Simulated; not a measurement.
# Structure of YbSb₂

YbSb₂ in the orthorhombic space group Cmcm, with a = 4.328 Å, b = 15.993 Å and c = 4.273 Å. Cell and atoms were relaxed with LDA.

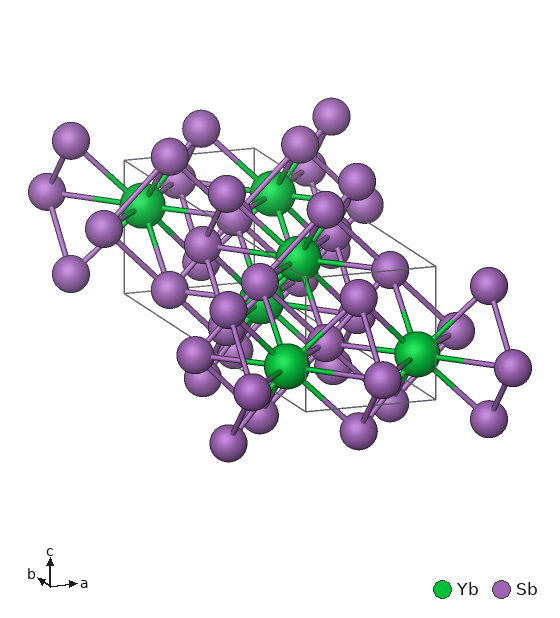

Thin lines mark the conventional cell. Atoms beyond the cell are drawn where they complete the neighbours of those inside.

Each Yb has ten Sb neighbours, eight at 3.10–3.21 Å and two at 3.45 Å. The bonds link all atoms into one three-dimensional net.

With 4 formula units in a cell of 295.8 Å³ the density is 9.35 g/cm³.

Measured cost: 29 min on 4 threads of Arm Neoverse V1, shared host (cell relaxation, LDA, spin-orbit, YbSb2, 6 atoms, k-mesh 8×8×8, cutoff 420 eV).
